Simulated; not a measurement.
# Field-gradient calculation, with input and output: InSi$_{15}$O$_{32}$ (part 1 of 4)

System: InSi$_{15}$O$_{32}$ (defect cell, 48 atoms in the cell).
Method: DFT, PBE, plane waves, PAW, spin-polarised.

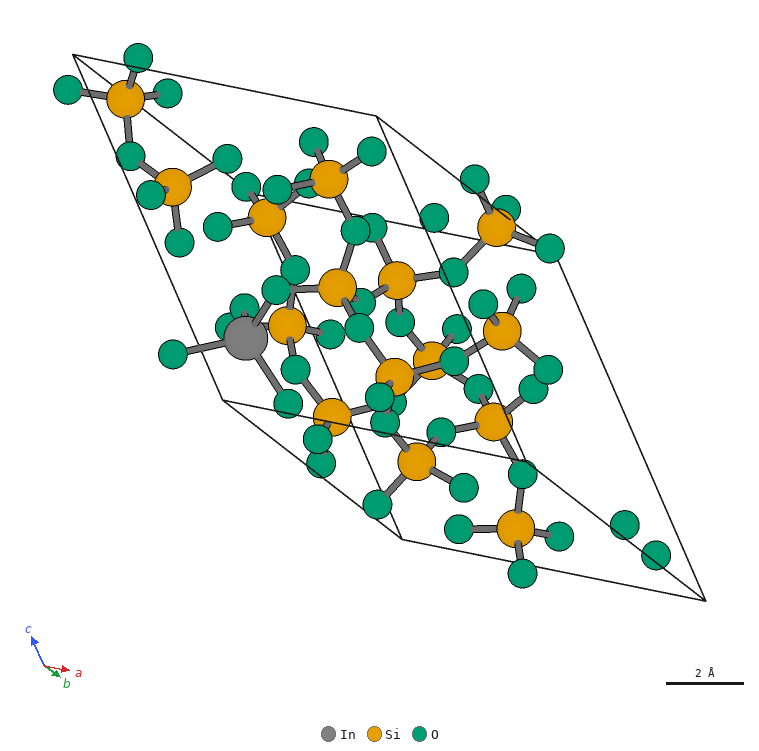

Fig. 1: The structure (ball-and-stick view of the cell of the calculation, seen at an oblique angle; bonded neighbours outside the cell are drawn too). Near neighbours in the crystal (not all of them lie inside the picture): In has 4 O at 2.04 to 2.05 Å; Si has 4 O at 1.61 to 1.64 Å; O has 1 In at 2.04 to 2.05 Å and 1 Si at 1.61 Å; O has 2 Si at 1.62 to 1.64 Å.

**Key numbers**

| quantity | value |
| --- | --- |
| outcome | converged |
| electrons treated | 265 |
| free energy | −33340.2016 eV |
| Fermi energy | 1.748 eV |
| net moment of the cell | 1.00 μB |
| integrated absolute moment | 1.10 μB |
| pressure | 1.74 GPa |
| field gradient V_zz (10²¹ V/m²) | In −2.64, Si −0.50, Si −0.72, Si −0.73, Si −1.83, Si −0.66, Si −1.55, Si −0.51 (the first 8 of 48 sites) |
| largest force (length of the vector) | 0.006 eV/Å |
| hardware | 4 threads of Intel Xeon (Sapphire Rapids), 64 GiB of memory available, shared host |
| wall time | 3.3 min (CPU time 12 min) |
| peak memory | 4.3 GiB |

**Remarks**

Settings chosen away from the usual ones: scf.initial_density.chi_scale = 0.0. Warnings of the run: the field gradients leave out spin–orbit coupling.

**Input file**
```yaml
crystal:
  lattice:
    - [-4.982, 4.982, 6.963]
    - [4.982, -4.982, 6.963]
    - [4.982, 4.982, -6.963]
  atoms:
    - { symbol: In, position: [0.1262139411, 0.1263381589, 0.2523894666], spin: 1.0 }
    - { symbol: Si, position: [0.6605824722, 0.6605225346, 0.3208715343] }
    - { symbol: Si, position: [0.6603029646, 0.1627047973, 0.8223649177] }
    - { symbol: Si, position: [0.1623267339, 0.6598999797, 0.8224183798] }
    - { symbol: Si, position: [0.5055333946, 0.1991236857, 0.4957016818] }
    - { symbol: Si, position: [0.0365464328, 0.7303245825, 0.5163830113] }
    - { symbol: Si, position: [0.0243413839, 0.2249590676, -0.034692504] }
    - { symbol: Si, position: [0.539827226, 0.7385779668, 0.0220771459] }
    - { symbol: Si, position: [0.57157409, 0.5716877447, 0.6781267922] }
    - { symbol: Si, position: [0.1068121508, 0.1066554336, 0.6781304325] }
    - { symbol: Si, position: [0.1073300129, 0.6072991325, 0.2143674302] }
    - { symbol: Si, position: [0.6097682881, 0.109817541, 0.2194923728] }
    - { symbol: Si, position: [0.480118073, 0.7862466529, 0.5163542132] }
    - { symbol: Si, position: [0.9902432219, 0.2968043391, 0.4957500952] }
    - { symbol: Si, position: [0.9412110429, 0.7405716919, -0.0346892076] }
    - { symbol: Si, position: [0.4824930137, 0.2836881049, 0.0220643632] }
    - { symbol: O, position: [0.1585400985, 0.169089979, 0.0860973425] }
    - { symbol: O, position: [0.658195922, 0.7199033399, 0.1935081178] }
    - { symbol: O, position: [0.6457641782, 0.2320849903, 0.6986416355] }
    - { symbol: O, position: [0.1559866428, 0.7201697592, 0.6943413412] }
    - { symbol: O, position: [0.4919948903, 0.3734436349, 0.5198965928] }
    - { symbol: O, position: [0.0983958517, 0.9160612863, 0.5768300753] }
    - { symbol: O, position: [0.0999291125, 0.4234627934, 0.0756218006] }
    - { symbol: O, position: [0.6041345643, 0.9250876335, 0.0860006585] }
    - { symbol: O, position: [0.7657450011, 0.6247522281, 0.7577774357] }
    - { symbol: O, position: [0.2964126185, 0.2300171278, 0.8434596932] }
    - { symbol: O, position: [0.2920851433, 0.7348659841, 0.3417666095] }
    - { symbol: O, position: [0.791559961, 0.2453394448, 0.3524364283] }
    - { symbol: O, position: [0.606040056, 0.7808119578, 0.4553096524] }
    - { symbol: O, position: [0.0832816195, 0.3248188676, 0.4117480745] }
    - { symbol: O, position: [0.0897478355, 0.7665401233, 0.9418938937] }
    - { symbol: O, position: [0.6141871758, 0.2779552812, 0.9681053809] }
    - { symbol: O, position: [0.4786934614, 0.6609741704, 0.5768139019] }
    - { symbol: O, position: [1.0281498296, 0.1466886848, 0.5199133574] }
    - { symbol: O, position: [0.975966998, 0.652428308, 0.0756801924] }
    - { symbol: O, position: [0.4820502812, 0.1610600896, 0.0859187314] }
    - { symbol: O, position: [0.5472887417, 0.6136739874, 0.8434512208] }
    - { symbol: O, position: [-0.0076996073, 0.133215689, 0.7577891638] }
    - { symbol: O, position: [0.0500656701, 0.6071566388, 0.3418459091] }
    - { symbol: O, position: [0.5605576721, 0.1070041452, 0.3520770036] }
    - { symbol: O, position: [0.3284956979, 0.08737625, 0.4120174955] }
    - { symbol: O, position: [0.8495653422, 0.6746655022, 0.4552775748] }
    - { symbol: O, position: [0.8523644961, 0.1755676964, 0.9418430067] }
    - { symbol: O, position: [0.3541785099, 0.6903558596, 0.9681302432] }
    - { symbol: O, position: [0.5356059409, 0.4737857487, 0.1935460422] }
    - { symbol: O, position: [-0.072307515, 0.9171897298, 0.0860100689] }
    - { symbol: O, position: [0.0531415723, 0.4668085727, 0.6987517129] }
    - { symbol: O, position: [0.5385860435, 0.9743513301, 0.6942959875] }
magnetization:
  spin_polarized: true
kpoints:
  mp_grid: { grid: [3, 3, 3] }
scf:
  occupations: { method: fermi_dirac, width: 0.01 }
  initial_density: { chi_scale: 0.0 }
hamiltonian:
  xc: pbe
  pseudopotentials: { kind: paw }
output:
  forces: true
  stress: true
  populations: true
  efg:
    quadrupole_moments_barn: { In: 0.772, O: -0.02558 }
    contact_densities: true
  write_density: true
  write_potential: true
  elf: true
  volumetric_format: npy
```

Launched with:
```bash
dft run input.yaml --threads 4 --pin off --max-ram 10240MiB --backend cpu --events-out ev --progress --plain --runs-dir out
```

**Log**
```
In: output.efg is read without spin–orbit coupling, which moves field gradients at and beside such atoms by some per cent and up to a factor of two; PAW files take it under magnetization.noncollinear and magnetization.spin_orbit
Engine: dft, x86_64-unknown-linux-gnu
Pseudopotentials: kind: paw
Pseudopotential: In, paw, valence charge 13, recommended cutoff 420 eV (normal), In.paw
Pseudopotential: Si, paw, valence charge 4, recommended cutoff 420 eV (normal), Si.paw
Pseudopotential: O, paw, valence charge 6, recommended cutoff 420 eV (normal), O.paw
Functional definition: PBE
  parameter kappa = 0.804
  parameter beta = 0.06672455060314922
  exchange = pbe_x(kappa = kappa, mu = beta*pi^2/3)
  correlation = pbe_c(beta = beta)
Crystal: 48 atoms, lattice volume = 691.296 Å³
Basis set: ecut = 420 eV, 13539 PW (Γ), exchange–correlation on 144×144×144 points (8 copies of the dense FFT grid, shifted against one another)
Bands: 181, of which v1, the nominal top of the filled ones, is band 133 counted from 1 (132 counted from 0)
Symmetry: 1 space group operations
Space group: P1 (ITA 1), of the structure as read, at distance tolerance 8.8e-5 Å
Magnetic group: BNS 1.1 (UNI 1), of the structure as read, at distance tolerance 8.8e-5 Å
k-points: 14 of 27 (time reversal used)
Non-local potential: In, projectors of the file, l = 0: 2, l = 1: 2, l = 2: 2, l = 3: 2
Non-local potential: Si, projectors of the file, l = 0: 2, l = 1: 2, l = 2: 2
Non-local potential: O, projectors of the file, l = 0: 2, l = 1: 2, l = 2: 1
PAW form: soft (Blöchl's): semilocal exchange-correlation on the pseudo side does not see the compensation charge
PAW one-centre angular grid: In, 590 points (default); XC on 64 Gauss nodes
PAW one-centre angular grid: Si, 110 points (default); XC on 64 Gauss nodes
PAW one-centre angular grid: O, 110 points (default); XC on 64 Gauss nodes
Initial density: superposition of atomic densities (chi_scale 0, normalization cell)
Starting moments: Σ|m| = 1 μB on 1 of 48 sites
Initial wavefunctions: pseudopotential atomic-orbital guess
Functional: x = pbe(κ = 0.804, μ = 0.2195149727645171), c = pbe(β = 0.06672455060314922)
SCF iter   1: F=—  HF=-33388.280983 eV  |F-HF|=—  |Δ(HF+E_count)|=         —  Δρ=8.00e-2 (↑8.00e-2 ↓7.87e-2)  dr2=1.58e2  dr2_m=5.84e-1  M=0.365 μB ∫|m|=0.367 μB  β_m=0.30  ethr=3.10e-3  ⟨swp⟩=6.2  Hψ=20829  notcnv=0  defer=957
preconditioner: auto → Kerker (q_TF=auto, 2.325 Å⁻¹)  [metal: Δε(μ)=0.002 eV  Ē_g=18.018 eV  σ=0.010 eV  W_gap=0.05  n_scr=152 (ndim 8)  ℏωp=23.0 eV  f_vac=0.083  D(μ)=32.00/eV (n_scr^D=282)]
spin=Collinear: Kerker preconditioning applied to the charge; magnetization (m = ρ↑ − ρ↓) channel mixes plain (no charge-response kernel on spin).
SCF iter   2: F=—  HF=-33352.556796 eV  |F-HF|=—  |Δ(HF+E_count)|=    3.57e1  Δρ=4.14e-2 (↑4.14e-2 ↓4.12e-2)  dr2=4.78e1  dr2_m=3.35e-1  M=0.445 μB ∫|m|=0.455 μB  β_m=0.30  ethr=3.10e-3  ⟨swp⟩=3.0  Hψ=9962  notcnv=0  defer=1138
SCF iter   3: F=—  HF=-33340.795772 eV  |F-HF|=—  |Δ(HF+E_count)|=    1.18e1  Δρ=2.35e-2 (↑2.00e-2 ↓2.35e-2)  dr2=7.79e0  dr2_m=2.55e-1  M=0.669 μB ∫|m|=0.689 μB  β_m=0.30  ethr=3.10e-3  ⟨swp⟩=3.0  Hψ=9886  notcnv=0  defer=1174
SCF iter   4: F=—  HF=-33340.136876 eV  |F-HF|=—  |Δ(HF+E_count)|=   6.59e-1  Δρ=1.78e-2 (↑1.49e-2 ↓1.78e-2)  dr2=4.02e0  dr2_m=2.16e-1  M=0.997 μB ∫|m|=1.012 μB  β_m=0.30  ethr=2.94e-3  ⟨swp⟩=2.0  Hψ=3974  notcnv=0  defer=1174
SCF iter   5: F=—  HF=-33340.572686 eV  |F-HF|=—  |Δ(HF+E_count)|=   4.36e-1  Δρ=1.71e-2 (↑9.08e-3 ↓1.71e-2)  dr2=4.87e0  dr2_m=1.63e-1  M=0.587 μB ∫|m|=0.662 μB  β_m=0.30  ethr=1.52e-3  ⟨swp⟩=2.8  Hψ=8488  notcnv=0  defer=1174
SCF iter   6: F=—  HF=-33340.074640 eV  |F-HF|=—  |Δ(HF+E_count)|=   4.98e-1  Δρ=1.20e-2 (↑4.66e-3 ↓1.20e-2)  dr2=1.92e0  dr2_m=1.85e-1  M=0.996 μB ∫|m|=1.044 μB  β_m=0.30  ethr=1.52e-3  ⟨swp⟩=2.0  Hψ=4171  notcnv=0  defer=1174
SCF iter   7: F=—  HF=-33340.030310 eV  |F-HF|=—  |Δ(HF+E_count)|=   4.43e-2  Δρ=6.36e-3 (↑3.47e-3 ↓6.36e-3)  dr2=3.63e-1  dr2_m=1.04e-1  M=1.000 μB ∫|m|=1.044 μB  β_m=0.30  ethr=7.24e-4  ⟨swp⟩=2.0  Hψ=5889  notcnv=0  defer=1174
SCF iter   8: F=—  HF=-33340.172871 eV  |F-HF|=—  |Δ(HF+E_count)|=   1.43e-1  Δρ=8.65e-3 (↑2.25e-3 ↓8.65e-3)  dr2=7.54e-1  dr2_m=1.24e-1  M=1.000 μB ∫|m|=1.070 μB  β_m=0.30  ethr=1.37e-4  ⟨swp⟩=2.0  Hψ=4107  notcnv=0  defer=1174
Mixer restart at iter 8: flushing history
spin-set hold released at iteration 8 (site moments contracting): the magnetisation degrees of freedom join the quasi-Newton model from the next iteration; the mixer history was flushed
SCF iter   9: F=—  HF=-33340.182527 eV  |F-HF|=—  |Δ(HF+E_count)|=   9.66e-3  Δρ=1.04e-2 (↑1.99e-3 ↓1.04e-2)  dr2=1.21e0  dr2_m=1.46e-1  M=1.000 μB ∫|m|=1.084 μB  β_m=0.21  ethr=1.37e-4  ⟨swp⟩=2.7  Hψ=7048  notcnv=0  defer=1174
SCF iter  10: F=—  HF=-33340.156912 eV  |F-HF|=—  |Δ(HF+E_count)|=   2.56e-2  Δρ=4.68e-3 (↑1.62e-3 ↓4.68e-3)  dr2=2.34e-1  dr2_m=4.34e-2  M=1.000 μB ∫|m|=1.063 μB  β_m=0.17  ethr=1.37e-4  ⟨swp⟩=2.0  Hψ=4087  notcnv=0  defer=1174
preconditioner: auto → Resta (q_TF=auto, 2.325 Å⁻¹)  ε∞=2.9  [insulator: Δε(μ)=0.055 eV  Ē_g=16.477 eV  σ=0.010 eV  W_gap=0.88  n_scr=152 (ndim 8)  ℏωp=23.0 eV  f_vac=0.189  D(μ)=5.08/eV (n_scr^D=14)  ε∞_Penn≈2.9]
spin=Collinear: Resta preconditioning applied to the charge; magnetization (m = ρ↑ − ρ↓) channel mixes plain (no charge-response kernel on spin).
SCF iter  11: F=—  HF=-33340.171228 eV  |F-HF|=—  |Δ(HF+E_count)|=   1.43e-2  Δρ=2.59e-3 (↑1.23e-3 ↓2.59e-3)  dr2=9.12e-2  dr2_m=1.07e-2  M=1.000 μB ∫|m|=1.066 μB  β_m=0.13  ethr=8.83e-5  ⟨swp⟩=2.0  Hψ=4627  notcnv=0  defer=1174
SCF iter  12: F=—  HF=-33340.192206 eV  |F-HF|=—  |Δ(HF+E_count)|=   2.10e-2  Δρ=7.03e-3 (↑8.04e-4 ↓7.03e-3)  dr2=5.26e-1  dr2_m=7.30e-2  M=1.000 μB ∫|m|=1.089 μB  β_m=0.08  ethr=3.44e-5  ⟨swp⟩=2.0  Hψ=5116  notcnv=0  defer=1175  recentre
SCF iter  13: F=—  HF=-33340.185277 eV  |F-HF|=—  |Δ(HF+E_count)|=   6.93e-3  Δρ=1.16e-3 (↑6.97e-4 ↓1.16e-3)  dr2=2.59e-2  dr2_m=2.45e-3  M=1.000 μB ∫|m|=1.078 μB  β_m=0.15  ethr=3.44e-5  ⟨swp⟩=2.0  Hψ=4162  notcnv=0  defer=1175
SCF iter  14: F=—  HF=-33340.201532 eV  |F-HF|=—  |Δ(HF+E_count)|=   1.63e-2  Δρ=3.66e-3 (↑3.68e-4 ↓3.66e-3)  dr2=1.31e-1  dr2_m=2.30e-2  M=1.000 μB ∫|m|=1.101 μB  β_m=0.56  ethr=9.77e-6  ⟨swp⟩=3.0  Hψ=6582  notcnv=0  defer=1175  recentre
SCF iter  15: F=—  HF=-33340.199294 eV  |F-HF|=—  |Δ(HF+E_count)|=   2.24e-3  Δρ=1.23e-3 (↑3.82e-4 ↓1.23e-3)  dr2=1.87e-2  dr2_m=2.31e-3  M=1.000 μB ∫|m|=1.089 μB  β_m=0.46  ethr=9.77e-6  ⟨swp⟩=2.8  Hψ=5760  notcnv=0  defer=1175
SCF iter  16: F=—  HF=-33340.203038 eV  |F-HF|=—  |Δ(HF+E_count)|=   3.74e-3  Δρ=2.04e-3 (↑8.84e-5 ↓2.04e-3)  dr2=4.28e-2  dr2_m=6.70e-3  M=1.000 μB ∫|m|=1.097 μB  β_m=0.73  ethr=7.05e-6  ⟨swp⟩=3.0  Hψ=6243  notcnv=0  defer=1175  recentre
SCF iter  17: F=—  HF=-33340.202312 eV  |F-HF|=—  |Δ(HF+E_count)|=   7.27e-4  Δρ=4.23e-4 (↑9.46e-5 ↓4.23e-4)  dr2=1.83e-3  dr2_m=2.70e-4  M=1.000 μB ∫|m|=1.096 μB  β_m=0.63  ethr=7.05e-6  ⟨swp⟩=2.0  Hψ=4271  notcnv=0  defer=1175
SCF iter  18: F=—  HF=-33340.202629 eV  |F-HF|=—  |Δ(HF+E_count)|=   3.17e-4  Δρ=1.16e-3 (↑8.27e-5 ↓1.16e-3)  dr2=1.46e-2  dr2_m=2.07e-3  M=1.000 μB ∫|m|=1.097 μB  β_m=0.63  ethr=6.91e-7  ⟨swp⟩=2.1  Hψ=6488  notcnv=0  defer=1175
SCF iter  19: F=—  HF=-33340.202344 eV  |F-HF|=—  |Δ(HF+E_count)|=   2.85e-4  Δρ=2.33e-4 (↑2.13e-5 ↓2.33e-4)  dr2=5.65e-4  dr2_m=8.15e-5  M=1.000 μB ∫|m|=1.097 μB  β_m=0.52  ethr=6.91e-7  ⟨swp⟩=2.0  Hψ=5399  notcnv=0  defer=1175
SCF iter  20: F=—  HF=-33340.202357 eV  |F-HF|=—  |Δ(HF+E_count)|=   1.34e-5  Δρ=3.08e-4 (↑3.32e-5 ↓3.08e-4)  dr2=1.03e-3  dr2_m=1.37e-4  M=1.000 μB ∫|m|=1.096 μB  β_m=0.35  ethr=2.13e-7  ⟨swp⟩=2.0  Hψ=5205  notcnv=0  defer=1175
SCF iter  21: F=—  HF=-33340.202320 eV  |F-HF|=—  |Δ(HF+E_count)|=   3.72e-5  Δρ=1.08e-4 (↑1.37e-5 ↓1.08e-4)  dr2=1.24e-4  dr2_m=1.80e-5  M=1.000 μB ∫|m|=1.096 μB  β_m=0.25  ethr=2.13e-7  ⟨swp⟩=1.0  Hψ=3893  notcnv=0  defer=1175
SCF iter  22: F=—  HF=-33340.202318 eV  |F-HF|=—  |Δ(HF+E_count)|=   1.71e-6  Δρ=1.15e-5 (↑9.29e-6 ↓1.15e-5)  dr2=1.94e-6  dr2_m=2.56e-7  M=1.000 μB ∫|m|=1.096 μB  β_m=0.44  ethr=4.69e-8  ⟨swp⟩=1.0  Hψ=3964  notcnv=0  defer=1175
SCF iter  23: F=—  HF=-33340.201561 eV  |F-HF|=—  |Δ(HF+E_count)|=   7.57e-4  Δρ=8.88e-6 (↑4.37e-6 ↓8.88e-6)  dr2=1.15e-6  dr2_m=1.20e-7  M=1.000 μB ∫|m|=1.096 μB  β_m=0.51  ethr=7.33e-10  ⟨swp⟩=2.5  Hψ=8292  notcnv=0  defer=1175
SCF iter  24: F=—  HF=-33340.201562 eV  |F-HF|=—  |Δ(HF+E_count)|=   1.42e-7  Δρ=1.98e-5 (↑1.60e-6 ↓1.98e-5)  dr2=4.02e-6  dr2_m=6.25e-7  M=1.000 μB ∫|m|=1.096 μB  β_m=0.49  ethr=4.34e-10  ⟨swp⟩=2.2  Hψ=5063  notcnv=0  defer=1175  recentre
SCF iter  25: F=—  HF=-33340.201562 eV  |F-HF|=—  |Δ(HF+E_count)|=   8.09e-8  Δρ=2.99e-6 (↑1.76e-6 ↓2.99e-6)  dr2=1.38e-7  dr2_m=1.25e-8  M=1.000 μB ∫|m|=1.096 μB  β_m=0.40  ethr=4.34e-10  ⟨swp⟩=1.8  Hψ=3940  notcnv=0  defer=1175
SCF iter  26: F=—  HF=-33340.201562 eV  |F-HF|=—  |Δ(HF+E_count)|=   8.74e-9  Δρ=1.41e-6 (↑3.82e-7 ↓1.41e-6)  dr2=2.71e-8  dr2_m=2.67e-9  M=1.000 μB ∫|m|=1.096 μB  β_m=0.41  ethr=3.77e-11  ⟨swp⟩=20.0  Hψ=45019  notcnv=0
SCF iter  27: F=-33340.201562 eV  HF=-33340.201562 eV  |F-HF|=7.28e-10  |Δ(HF+E_count)|=   1.18e-9  Δρ=4.11e-7 (↑1.72e-7 ↓4.11e-7)  dr2=2.02e-9  dr2_m=2.81e-10  M=1.000 μB ∫|m|=1.096 μB  ethr=1.02e-11  ⟨swp⟩=7.0  Hψ=24330  notcnv=0
SCF 1 converged in 27 iterations: F = -33340.201562 eV  dr2 = 2.02e-9
  greatest PAW one-centre occupation: 0.987 electrons in one spin orbital (limit 2), on the In atom at site 0 (counted from 0), in its partial waves of l = 2
```

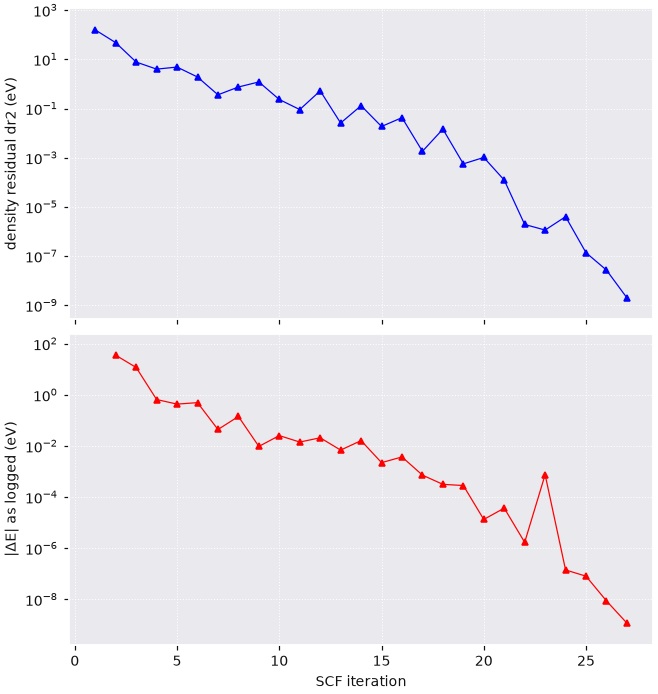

Fig. 2: Convergence of the self-consistent field: density residual dr2 and size of the energy change against the SCF iteration. The residual falls unevenly and jumps up by a factor of two or more 6 times on the way down.

```
SCF converged after 27 iterations
Magnetization: 1.0000 μB (133.0000 up, 132.0000 down)
Absolute magnetization: 1.0967 μB (∫|ρ↑−ρ↓|, with the PAW one-centre terms)
Spin contamination: 0.0013 ħ² per cell (⟨S²⟩ above its minimum at these occupations)
```
